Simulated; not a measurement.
# Migration path: V_Rb in RbTe

A Rb vacancy in RbTe (Pbam), in a supercell of 48 atoms with charge −1. A path for a Rb atom between two relaxed sites was found by the nudged elastic band method with three images, the highest of which climbs to the saddle (PBEsol). Points are images; the line only guides the eye.

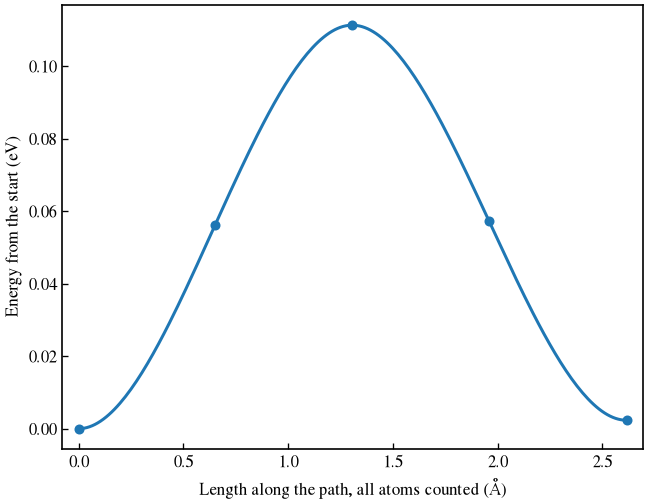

The barrier is 0.11 eV, the same both ways to within 0.01 eV. At the highest image the moving Rb atom is 3.52 Å from its nearest neighbour, a Te atom, against 3.57 Å at the start. With an assumed attempt frequency of 10¹³ per second, that means about 2.0 × 10¹² hops per second at 800 K. Charged cells stand in a uniform background. Whether RbTe takes this structure at room conditions isn't tested here.

Values given without a source come from calculations.

Run time: 5.9 min on 4 threads of Intel Xeon Platinum 8559C (Emerald Rapids), shared host (nudged elastic band, PBEsol, Rb23Te24, 47 atoms, charge -1, k-mesh 1×1×1, cutoff 420 eV).
